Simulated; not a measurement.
**Molecular dynamics, with input and output: CH$_{6}$Cl$_{2}$InN (part 1 of 2)**

The run: molecular dynamics of CH$_{6}$Cl$_{2}$InN. Method and program: RKS BLYP-d3bjatm/def2-SVP.

The geometry comes from this level: PBE0-D4/def2-TZVP.

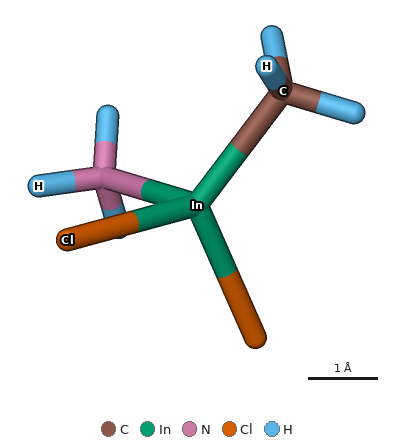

**Figure 1.** The starting structure (stick view, seen at a tilt). Sticks mark near contacts.

The input
```yaml
crystal:
  periodic: [false, false, false]
  atoms:
    - {symbol: C, position_ang: [-1.835944, 0.238906, 0.763188]}
    - {symbol: In, position_ang: [-0.139014, 0.647303, -0.465977]}
    - {symbol: N, position_ang: [1.593330, -0.862955, -0.113881]}
    - {symbol: Cl, position_ang: [-0.140045, 0.138635, -2.777496]}
    - {symbol: Cl, position_ang: [1.315044, 2.455746, -0.000202]}
    - {symbol: H, position_ang: [-2.707669, 0.067700, 0.132821]}
    - {symbol: H, position_ang: [-1.653935, -0.650111, 1.368151]}
    - {symbol: H, position_ang: [-2.020367, 1.086741, 1.421759]}
    - {symbol: H, position_ang: [1.780980, -1.273073, -1.023845]}
    - {symbol: H, position_ang: [2.393688, -0.297660, 0.153098]}
    - {symbol: H, position_ang: [1.479333, -1.608232, 0.562984]}
basis:
  gaussian: {orbitals: def2-SVP}
hamiltonian: {xc: {name: BLYP}, dispersion: d3bjatm}
md: {timestep: 0.5 fs, n_steps: 30, ensemble: nvt_langevin, temperature: 500, initial_velocities: maxwell_boltzmann, friction: 0.01, seed: 953}
```

Launch command:
```bash
dft run in.yaml --threads 4 --pin off --events-out ev --progress --plain --max-ram 11315MiB
```

The program's output
```
Functional definition: BLYP
  name "BLYP"
  cite "Becke, Phys. Rev. A 38, 3098 (1988) doi:10.1103/PhysRevA.38.3098"
  cite "Lee, Yang & Parr, Phys. Rev. B 37, 785 (1988) doi:10.1103/PhysRevB.37.785"
  parameter beta = 0.0042
  parameter a = 0.04918
  parameter b = 0.132
  parameter c = 0.2533
  parameter d = 0.349
  exchange = b88_x(beta = beta)
  correlation = lyp_c(a = a, b = b, c = c, d = d)
1384 factors; their error is unknown
mean field evaluation 1: about -32819.0440 eV, gradient 8.3e1 eV
mean field evaluation 2: about -32787.5419 eV, gradient 1.3e2 eV
mean field evaluation 4: about -32834.5028 eV, gradient 1.0e1 eV
mean field evaluation 8: about -32834.7952 eV, gradient 3.0e-1 eV
mean field evaluation 16: about -32834.7409 eV, gradient 6.4e-5 eV
mean field -32834.74086879 eV, -1206.6544707412 hartree, gradient 6.4e-5 eV, S^2 0.000000; 0 other end points of the search recorded, 0 dependent functions left out
the calculation of the forces begins
reference -32834.74126195 eV, -1206.6544851896 hartree; 37, 37 occupied and 83, 83 virtual orbitals, 1384 factors
md step     0: t =     0.00 fs  T =   454.5 K  F+E_penalty+E_count = -32835.33079302 eV  E_kin = 0.646300 eV  (26 SCF iters)
these checks for a lower state are left out or cut short: starts, cluster_reference, orbital_swaps, neighbouring_geometries, increment
1384 factors; their error is unknown
mean field -32834.74350287 eV, -1206.6545675419 hartree, gradient 2.3e-5 eV, S^2 0.000000; 0 other end points of the search recorded, 0 dependent functions left out
the calculation of the forces begins
reference -32834.74389603 eV, -1206.6545819904 hartree; 37, 37 occupied and 83, 83 virtual orbitals, 1384 factors
md step     1: t =     0.50 fs  T =   488.7 K  F+E_penalty+E_count = -32835.33377173 eV  E_kin = 0.694848 eV  (28 SCF iters)
[... from here on the SCF iterations and repeated set-up lines of each step are left out, up to the last step ...]
md step     2: t =     1.00 fs  T =   496.3 K  F+E_penalty+E_count = -32835.32920853 eV  E_kin = 0.705608 eV  (29 SCF iters)
md step     3: t =     1.50 fs  T =   496.2 K  F+E_penalty+E_count = -32835.31788373 eV  E_kin = 0.705501 eV  (29 SCF iters)
md step     4: t =     2.00 fs  T =   491.7 K  F+E_penalty+E_count = -32835.30085560 eV  E_kin = 0.699058 eV  (29 SCF iters)
md step     5: t =     2.50 fs  T =   488.4 K  F+E_penalty+E_count = -32835.28257809 eV  E_kin = 0.694498 eV  (29 SCF iters)
md step     6: t =     3.00 fs  T =   490.3 K  F+E_penalty+E_count = -32835.26174217 eV  E_kin = 0.697188 eV  (29 SCF iters)
md step     7: t =     3.50 fs  T =   440.6 K  F+E_penalty+E_count = -32835.23660128 eV  E_kin = 0.626541 eV  (29 SCF iters)
md step     8: t =     4.00 fs  T =   418.8 K  F+E_penalty+E_count = -32835.21330774 eV  E_kin = 0.595427 eV  (29 SCF iters)
md step     9: t =     4.50 fs  T =   406.6 K  F+E_penalty+E_count = -32835.19606723 eV  E_kin = 0.578170 eV  (29 SCF iters)
md step    10: t =     5.00 fs  T =   413.4 K  F+E_penalty+E_count = -32835.18667238 eV  E_kin = 0.587844 eV  (30 SCF iters)
md step    11: t =     5.50 fs  T =   409.3 K  F+E_penalty+E_count = -32835.18325215 eV  E_kin = 0.581988 eV  (30 SCF iters)
md step    12: t =     6.00 fs  T =   408.6 K  F+E_penalty+E_count = -32835.18037285 eV  E_kin = 0.581027 eV  (30 SCF iters)
md step    13: t =     6.50 fs  T =   419.0 K  F+E_penalty+E_count = -32835.17531142 eV  E_kin = 0.595706 eV  (30 SCF iters)
md step    14: t =     7.00 fs  T =   404.4 K  F+E_penalty+E_count = -32835.16737118 eV  E_kin = 0.575021 eV  (29 SCF iters)
md step    15: t =     7.50 fs  T =   397.6 K  F+E_penalty+E_count = -32835.15687552 eV  E_kin = 0.565316 eV  (30 SCF iters)
md step    16: t =     8.00 fs  T =   385.6 K  F+E_penalty+E_count = -32835.14147213 eV  E_kin = 0.548210 eV  (30 SCF iters)
md step    17: t =     8.50 fs  T =   347.5 K  F+E_penalty+E_count = -32835.12145141 eV  E_kin = 0.494077 eV  (28 SCF iters)
md step    18: t =     9.00 fs  T =   320.4 K  F+E_penalty+E_count = -32835.10086235 eV  E_kin = 0.455505 eV  (30 SCF iters)
md step    19: t =     9.50 fs  T =   296.9 K  F+E_penalty+E_count = -32835.08422858 eV  E_kin = 0.422195 eV  (30 SCF iters)
md step    20: t =    10.00 fs  T =   313.2 K  F+E_penalty+E_count = -32835.07270229 eV  E_kin = 0.445285 eV  (29 SCF iters)
md step    21: t =    10.50 fs  T =   301.9 K  F+E_penalty+E_count = -32835.06426219 eV  E_kin = 0.429249 eV  (29 SCF iters)
md step    22: t =    11.00 fs  T =   323.9 K  F+E_penalty+E_count = -32835.05855591 eV  E_kin = 0.460570 eV  (29 SCF iters)
md step    23: t =    11.50 fs  T =   328.0 K  F+E_penalty+E_count = -32835.04904676 eV  E_kin = 0.466369 eV  (30 SCF iters)
md step    24: t =    12.00 fs  T =   326.2 K  F+E_penalty+E_count = -32835.02687786 eV  E_kin = 0.463877 eV  (30 SCF iters)
md step    25: t =    12.50 fs  T =   297.3 K  F+E_penalty+E_count = -32834.99482511 eV  E_kin = 0.422729 eV  (31 SCF iters)
md step    26: t =    13.00 fs  T =   280.6 K  F+E_penalty+E_count = -32834.95849291 eV  E_kin = 0.398969 eV  (31 SCF iters)
md step    27: t =    13.50 fs  T =   267.2 K  F+E_penalty+E_count = -32834.92068055 eV  E_kin = 0.379910 eV  (31 SCF iters)
md step    28: t =    14.00 fs  T =   248.9 K  F+E_penalty+E_count = -32834.88879792 eV  E_kin = 0.353964 eV  (31 SCF iters)
md step    29: t =    14.50 fs  T =   240.6 K  F+E_penalty+E_count = -32834.86787533 eV  E_kin = 0.342147 eV  (30 SCF iters)
these checks for a lower state are left out or cut short: starts, cluster_reference, orbital_swaps, neighbouring_geometries, increment
1384 factors; their error is unknown
mean field -32834.27172339 eV, -1206.6372299659 hartree, gradient 8.1e-6 eV, S^2 0.000000; 0 other end points of the search recorded, 0 dependent functions left out
the calculation of the forces begins
reference -32834.27211712 eV, -1206.6372444350 hartree; 37, 37 occupied and 83, 83 virtual orbitals, 1384 factors
1384 factors; their error is unknown
mean field evaluation 256: about -32834.3274 eV, gradient 6.8e-2 eV
mean field -32834.27172339 eV, -1206.6372299659 hartree, gradient 9.0e-6 eV, S^2 0.000000; 1 other end points of the search recorded, 0 dependent functions left out
the calculation of the forces begins
reference -32834.27211712 eV, -1206.6372444350 hartree; 37, 37 occupied and 83, 83 virtual orbitals, 1384 factors
md step    30: t =    15.00 fs  T =   256.9 K  F+E_penalty+E_count = -32834.86087040 eV  E_kin = 0.365221 eV  (29 SCF iters)
```

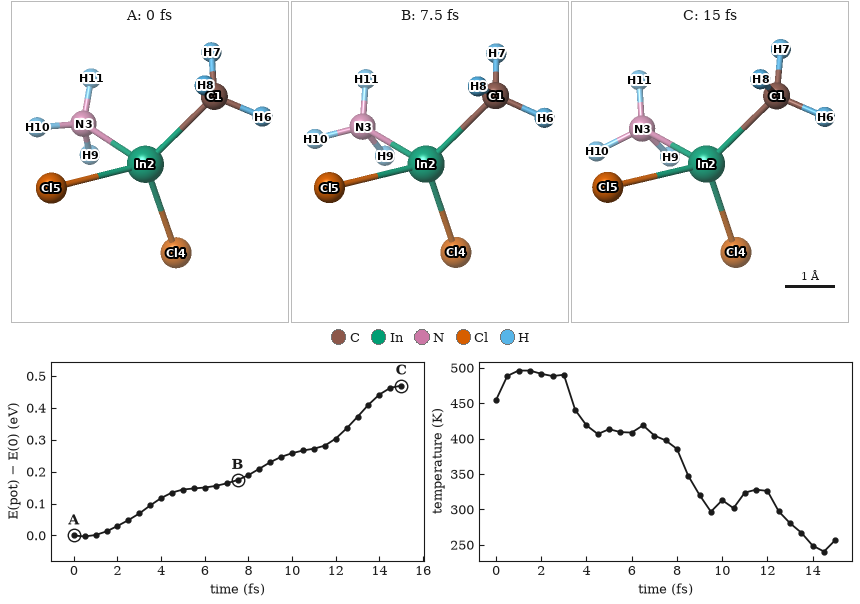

**Figure 2.** Frames of the molecular dynamics (ball-and-stick, seen at a tilt) above the curves, on which the letters mark them. The trajectory kept here has 31 frames over 15 fs. The temperature starts at 455 K, ranges from 241 to 496 K and averages 308 K over the second half. The potential energy ends 0.470 eV above its first value. After an unweighted best fit of the last frame on the first, the root-mean-square displacement is 0.25 Å, and H10 has moved furthest (0.47 Å).

```
Total energy: -32834.86126412 eV, -1206.6588951881 hartree
Atom 0 at    -1.888793     0.270692     0.802314 Å, force     0.045659    -0.714786     1.903840 eV/Å
Atom 1 at    -0.143679     0.601951    -0.474290 Å, force    -0.705239     1.920256     1.399521 eV/Å
Atom 2 at     1.597821    -0.704910    -0.143008 Å, force     1.364151    -1.517548    -1.616126 eV/Å
Atom 3 at    -0.136467     0.103782    -2.764126 Å, force     0.016444    -0.331593    -1.031169 eV/Å
Atom 4 at     1.375156     2.502079     0.028909 Å, force    -0.366803    -0.162062    -0.154451 eV/Å
Atom 5 at    -2.830037     0.257446     0.233166 Å, force    -0.081085     0.005076    -0.229359 eV/Å
Atom 6 at    -1.824190    -0.728956     1.411161 Å, force     0.044639     1.323315    -0.995753 eV/Å
Atom 7 at    -1.951221     1.100014     1.584342 Å, force     0.138681    -0.617140    -0.769640 eV/Å
Atom 8 at     1.334400    -1.211173    -1.057932 Å, force     0.572619    -0.098588     1.374306 eV/Å
Atom 9 at     2.553533    -0.319866    -0.407093 Å, force    -1.069333    -0.041379     0.786879 eV/Å
Atom 10 at     1.675261    -1.356748     0.670793 Å, force     0.040267     0.234449    -0.668047 eV/Å
Dipole moment:     0.227070    -1.086566     0.504425 e Å
```

Trajectory as extended XYZ (Å, eV, eV/Å), 31 frames, from step=0 to step=30
```
11
Properties=species:S:1:pos:R:3:forces:R:3 step=0 time_fs=0.0 energy=-32835.33079 temperature=454.5
C    -1.8359    0.2389    0.7632   -0.0629  -0.0358   0.0632
In   -0.1390    0.6473   -0.4660   -0.2692  -0.0046   0.1445
N     1.5933   -0.8630   -0.1139   -0.2966   0.1203   0.0552
Cl   -0.1400    0.1386   -2.7775    0.0023  -0.1675  -0.7268
Cl    1.3150    2.4557   -0.0002    0.4619   0.5652   0.1517
H    -2.7077    0.0677    0.1328   -0.4376  -0.0757  -0.3288
H    -1.6539   -0.6501    1.3682    0.1184  -0.4534   0.2953
H    -2.0204    1.0867    1.4218   -0.0902   0.4384   0.3237
H     1.7810   -1.2731   -1.0238    0.1194  -0.2542  -0.6092
H     2.3937   -0.2977    0.1531    0.5226   0.3873   0.1643
H     1.4793   -1.6082    0.5630   -0.0682  -0.5200   0.4668
11
Properties=species:S:1:pos:R:3:forces:R:3 step=1 time_fs=0.5 energy=-32835.33377 temperature=488.7
C    -1.8382    0.2391    0.7636   -0.0478   0.0460   0.3208
In   -0.1396    0.6458   -0.4665   -0.2500   0.0610   0.1930
N     1.5932   -0.8562   -0.1161   -0.0158   0.4905   0.5304
Cl   -0.1393    0.1378   -2.7763    0.0025  -0.1755  -0.7533
Cl    1.3169    2.4579    0.0013    0.4227   0.5290   0.1393
H    -2.7095    0.0698    0.1298   -0.4143  -0.0377  -0.2704
H    -1.6564   -0.6567    1.3704    0.0743  -0.2561   0.1853
H    -2.0083    1.1000    1.4262   -0.0816   0.1375   0.1177
H     1.7577   -1.2713   -1.0178    0.2121  -0.4203  -1.0109
H     2.4118   -0.2927    0.1384    0.1602   0.1395   0.0393
H     1.4823   -1.5984    0.5640   -0.0622  -0.5140   0.5088
11
Properties=species:S:1:pos:R:3:forces:R:3 step=2 time_fs=1.0 energy=-32835.32921 temperature=496.3
C    -1.8409    0.2394    0.7643   -0.0469   0.1188   0.5736
In   -0.1402    0.6443   -0.4669   -0.2332   0.1273   0.2444
N     1.5933   -0.8491   -0.1180    0.2861   0.6963   0.8935
Cl   -0.1386    0.1369   -2.7752    0.0032  -0.1837  -0.7768
Cl    1.3190    2.4599    0.0030    0.3830   0.4928   0.1265
H    -2.7122    0.0714    0.1259   -0.3605   0.0063  -0.1868
H    -1.6586   -0.6644    1.3731    0.0242  -0.0338   0.0625
H    -1.9966    1.1145    1.4314   -0.0802  -0.1853  -0.0993
H     1.7336   -1.2708   -1.0155    0.2696  -0.5056  -1.2277
H     2.4306   -0.2879    0.1247   -0.2008  -0.1012  -0.0844
H     1.4858   -1.5905    0.5666   -0.0446  -0.4320   0.4743
11
Properties=species:S:1:pos:R:3:forces:R:3 step=3 time_fs=1.5 energy=-32835.31788 temperature=496.2
C    -1.8437    0.2400    0.7653   -0.0493   0.1330   0.8058
In   -0.1408    0.6429   -0.4673   -0.2196   0.1925   0.2947
N     1.5935   -0.8416   -0.1195    0.5724   0.7246   1.0619
Cl   -0.1382    0.1358   -2.7742    0.0038  -0.1920  -0.7982
Cl    1.3210    2.4619    0.0045    0.3458   0.4599   0.1142
H    -2.7154    0.0741    0.1210   -0.2832   0.0502  -0.0852
H    -1.6603   -0.6747    1.3750   -0.0369   0.2308  -0.0803
H    -1.9855    1.1287    1.4370   -0.0870  -0.4937  -0.2949
H     1.7095   -1.2728   -1.0165    0.2933  -0.4909  -1.2223
H     2.4486   -0.2833    0.1107   -0.5183  -0.3051  -0.1896
H     1.4900   -1.5829    0.5710   -0.0210  -0.3094   0.3940
11
Properties=species:S:1:pos:R:3:forces:R:3 step=4 time_fs=2.0 energy=-32835.30086 temperature=491.7
C    -1.8463    0.2409    0.7666   -0.0417   0.0653   0.9934
In   -0.1414    0.6414   -0.4675   -0.2110   0.2571   0.3426
N     1.5938   -0.8341   -0.1209    0.8107   0.5935   1.0538
Cl   -0.1379    0.1346   -2.7733    0.0046  -0.2007  -0.8179
Cl    1.3230    2.4637    0.0059    0.3106   0.4294   0.1024
H    -2.7196    0.0778    0.1177   -0.2023   0.0863   0.0092
H    -1.6617   -0.6863    1.3770   -0.1009   0.5141  -0.2307
H    -1.9750    1.1410    1.4414   -0.1023  -0.7321  -0.4313
H     1.6848   -1.2767   -1.0205    0.3020  -0.3877  -1.0319
H     2.4650   -0.2793    0.0957   -0.7754  -0.4646  -0.2716
H     1.4949   -1.5757    0.5765    0.0057  -0.1606   0.2818
11
Properties=species:S:1:pos:R:3:forces:R:3 step=5 time_fs=2.5 energy=-32835.28258 temperature=488.4
C    -1.8491    0.2420    0.7683   -0.0389  -0.0238   1.0929
In   -0.1420    0.6400   -0.4677   -0.2102   0.3211   0.3916
N     1.5941   -0.8263   -0.1219    0.9628   0.2622   0.8896
Cl   -0.1379    0.1334   -2.7725    0.0059  -0.2097  -0.8359
Cl    1.3248    2.4658    0.0072    0.2755   0.3989   0.0904
H    -2.7252    0.0815    0.1163   -0.1151   0.1232   0.0978
H    -1.6640   -0.6965    1.3782   -0.1482   0.7433  -0.3433
H    -1.9642    1.1507    1.4446   -0.1296  -0.8949  -0.5127
H     1.6594   -1.2820   -1.0277    0.3076  -0.1946  -0.6640
H     2.4792   -0.2770    0.0795   -0.9462  -0.5635  -0.3223
H     1.5007   -1.5706    0.5830    0.0364   0.0378   0.1160
11
Properties=species:S:1:pos:R:3:forces:R:3 step=6 time_fs=3.0 energy=-32835.26174 temperature=490.3
C    -1.8519    0.2432    0.7704   -0.0524  -0.0922   1.1022
In   -0.1426    0.6385   -0.4680   -0.2168   0.3848   0.4390
N     1.5944   -0.8183   -0.1225    1.0267  -0.2217   0.6435
Cl   -0.1379    0.1322   -2.7719    0.0077  -0.2187  -0.8513
Cl    1.3266    2.4677    0.0084    0.2409   0.3695   0.0784
H    -2.7319    0.0843    0.1165   -0.0218   0.1664   0.1809
H    -1.6673   -0.7044    1.3772   -0.1714   0.8920  -0.3981
H    -1.9532    1.1582    1.4472   -0.1655  -1.0041  -0.5573
H     1.6346   -1.2879   -1.0370    0.3223   0.0509  -0.1996
H     2.4916   -0.2768    0.0620   -1.0392  -0.6070  -0.3414
H     1.5073   -1.5675    0.5901    0.0694   0.2800  -0.0960
11
Properties=species:S:1:pos:R:3:forces:R:3 step=7 time_fs=3.5 energy=-32835.23660 temperature=440.6
C    -1.8544    0.2443    0.7724   -0.0856  -0.1339   1.0493
In   -0.1431    0.6368   -0.4683   -0.2247   0.4512   0.4832
N     1.5949   -0.8103   -0.1232    1.0041  -0.7392   0.3661
Cl   -0.1378    0.1309   -2.7713    0.0094  -0.2280  -0.8674
Cl    1.3283    2.4693    0.0094    0.2074   0.3419   0.0668
H    -2.7387    0.0867    0.1173    0.0746   0.2109   0.2586
H    -1.6709   -0.7104    1.3738   -0.1780   0.9755  -0.4065
H    -1.9427    1.1639    1.4491   -0.2020  -1.0787  -0.5788
H     1.6110   -1.2935   -1.0468    0.3532   0.2968   0.2546
H     2.5015   -0.2791    0.0439   -1.0526  -0.5949  -0.3365
H     1.5139   -1.5649    0.5962    0.0942   0.4985  -0.2892
11
Properties=species:S:1:pos:R:3:forces:R:3 step=8 time_fs=4.0 energy=-32835.21331 temperature=418.8
C    -1.8565    0.2455    0.7748   -0.1461  -0.1663   0.9128
In   -0.1437    0.6351   -0.4686   -0.2338   0.5188   0.5266
N     1.5952   -0.8028   -0.1237    0.9138  -1.1930   0.0958
Cl   -0.1376    0.1298   -2.7706    0.0111  -0.2376  -0.8852
Cl    1.3301    2.4708    0.0103    0.1747   0.3155   0.0555
H    -2.7457    0.0897    0.1187    0.1774   0.2538   0.3315
H    -1.6759   -0.7142    1.3685   -0.1662   0.9920  -0.3697
H    -1.9330    1.1673    1.4493   -0.2370  -1.0953  -0.5559
H     1.5886   -1.2973   -1.0557    0.3961   0.4990   0.6318
H     2.5087   -0.2830    0.0254   -0.9952  -0.5359  -0.3146
H     1.5207   -1.5608    0.6013    0.1053   0.6490  -0.4287
11
Properties=species:S:1:pos:R:3:forces:R:3 step=9 time_fs=4.5 energy=-32835.19607 temperature=406.6
C    -1.8582    0.2464    0.7776   -0.2195  -0.1867   0.6865
In   -0.1442    0.6334   -0.4688   -0.2482   0.5851   0.5703
N     1.5955   -0.7956   -0.1242    0.7915  -1.5628  -0.1298
Cl   -0.1374    0.1286   -2.7699    0.0128  -0.2467  -0.9030
Cl    1.3319    2.4723    0.0112    0.1424   0.2897   0.0445
H    -2.7528    0.0930    0.1214    0.2757   0.2935   0.3916
H    -1.6824   -0.7148    1.3623   -0.1329   0.9246  -0.2856
H    -1.9235    1.1677    1.4475   -0.2731  -1.0353  -0.4789
H     1.5671   -1.2993   -1.0628    0.4454   0.6465   0.9257
H     2.5139   -0.2875    0.0065   -0.9004  -0.4532  -0.2861
H     1.5277   -1.5542    0.6069    0.1063   0.7452  -0.5351
11
Properties=species:S:1:pos:R:3:forces:R:3 step=10 time_fs=5.0 energy=-32835.18667 temperature=413.4
C    -1.8601    0.2472    0.7806   -0.2826  -0.1806   0.3946
In   -0.1445    0.6316   -0.4690   -0.2663   0.6548   0.6147
N     1.5957   -0.7887   -0.1248    0.6378  -1.8509  -0.3135
Cl   -0.1372    0.1277   -2.7691    0.0144  -0.2556  -0.9208
Cl    1.3337    2.4740    0.0120    0.1097   0.2639   0.0336
H    -2.7593    0.0978    0.1245    0.3533   0.3216   0.4337
H    -1.6894   -0.7117    1.3559   -0.0876   0.7701  -0.1627
H    -1.9144    1.1653    1.4445   -0.3080  -0.9036  -0.3593
H     1.5469   -1.2992   -1.0679    0.4922   0.7366   1.1324
H     2.5179   -0.2938   -0.0129   -0.7613  -0.3400  -0.2508
H     1.5341   -1.5450    0.6123    0.0984   0.7838  -0.6018
```

Run time: the run behind this (11 atoms in its input) took 36 s of wall time on 4 threads of Arm Neoverse V2. The host was shared with other jobs. The program was a development build.
